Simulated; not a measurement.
## CHBFLi: single-point calculation

The run: single-point calculation of CHBFLi. Method and program: RHF-CCSD(T), frozen core/def2-TZVPP.

The geometry comes from this level: PBE0-D4/def2-TZVP.

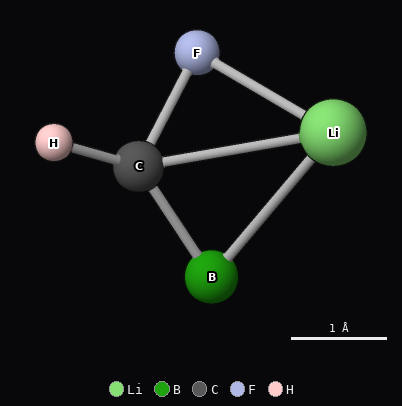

The structure (ball-and-stick view, seen on its broad side). Sticks mark near contacts. Bond lengths as drawn: B–C 1.45 Å, B–Li 2.14 Å, C–F 1.44 Å, C–H 1.08 Å, C–Li 2.11 Å and F–Li 1.89 Å.

Input
```yaml
crystal:
  periodic: [false, false, false]
  atoms:
    - {symbol: Li, position_ang: [-1.100585, -1.161018, 0.076068]}
    - {symbol: B, position_ang: [1.019657, -0.928393, -0.047165]}
    - {symbol: C, position_ang: [0.352165, 0.357441, -0.154264]}
    - {symbol: F, position_ang: [-0.638999, 0.478511, 0.886858]}
    - {symbol: H, position_ang: [0.367763, 1.253468, -0.761497]}
basis:
  gaussian: {orbitals: def2-TZVPP}
correlation: {method: ccsd_t}
```

Machine: 2 threads of Intel Xeon @ 2.50GHz, 11 GiB of memory available, shared host.

Command:
```bash
dft run in.yaml --threads 2 --pin off --events-out ev --progress --plain --max-ram 4352MiB
```

What the program printed
```
Functional definition: HF
  name "HF"
  cite "Fock, Z. Phys. 61, 126 (1930) doi:10.1007/BF01340294"
  parent pbe
  exchange = exact_x
  correlation = 0
824 factors; integrals over basis functions are off by at most 9.2e-4 eV
mean field evaluation 1: about -4623.1975 eV, gradient 2.5e1 eV
mean field evaluation 2: about -4623.2025 eV, gradient 2.5e1 eV
mean field evaluation 4: about -4624.9493 eV, gradient 2.9e0 eV
mean field evaluation 8: about -4624.9899 eV, gradient 1.4e-1 eV
mean field evaluation 16: about -4624.9804 eV, gradient 8.8e-1 eV
mean field evaluation 32: about -4619.0486 eV, gradient 2.0e-1 eV
mean field -4624.99028897 eV, -169.9652581885 hartree, gradient 4.5e-6 eV, S^2 0.000000; 0 other end points of the search recorded, 0 dependent functions left out; unrestricted orbitals would lower it
3 core orbitals not correlated: weight in the atoms' cores, before any rotation towards them, 1.000 or more for the frozen orbitals, at most 0.000 for the correlated occupied ones
reference -4624.99028897 eV, -169.9652581885 hartree; 9, 9 occupied and 114, 114 virtual orbitals, 824 factors
second order -14.47882570 eV of doubles, -0.00000000 eV of singles
cycle   1  -14.71224509 eV  change   -2.3e-1 eV  update   9.4e-2
cycle   2  -15.10033752 eV  change   -3.9e-1 eV  update   3.6e-2
cycle   3  -15.22426136 eV  change   -1.2e-1 eV  update   2.1e-2
cycle   4  -15.21099865 eV  change    1.3e-2 eV  update   7.0e-3
cycle   5  -15.20980472 eV  change    1.2e-3 eV  update   3.4e-3
cycle   6  -15.21267825 eV  change   -2.9e-3 eV  update   1.2e-3
cycle   7  -15.21240536 eV  change    2.7e-4 eV  update   4.7e-4
cycle   8  -15.21227183 eV  change    1.3e-4 eV  update   1.8e-4
cycle   9  -15.21235269 eV  change   -8.1e-5 eV  update   9.7e-5
cycle  10  -15.21232829 eV  change    2.4e-5 eV  update   5.6e-5
cycle  11  -15.21232909 eV  change   -8.0e-7 eV  update   3.5e-5
cycle  12  -15.21234404 eV  change   -1.5e-5 eV  update   1.7e-5
cycle  13  -15.21234484 eV  change   -8.0e-7 eV  update   7.8e-6
```

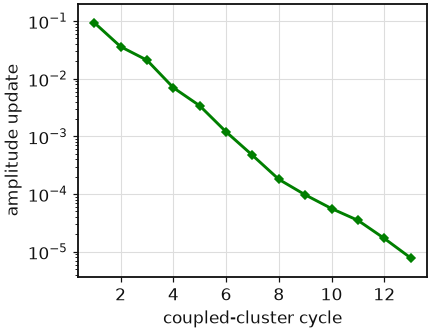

Convergence of the coupled-cluster equations: amplitude update against the coupled-cluster cycle. The residual falls at every step.

```
perturbative correction -0.58139470 eV, -0.0213658613 hartree
Total energy: -4640.78402852 eV, -170.5456674115 hartree
```

Key numbers

| quantity | value |
| --- | --- |
| outcome | converged |
| total energy | −4640.7840 eV |
| mean-field energy | −4624.9903 eV |
| CCSD correlation | −15.2123 eV |
| (T) correction | −0.5814 eV |
| T1 diagnostic | 0.014 |
| SCF solution under orbital rotations | stable within restricted orbitals |
| wall time | 8.5 s (CPU time 17 s) |
| peak memory | 0.66 GiB |
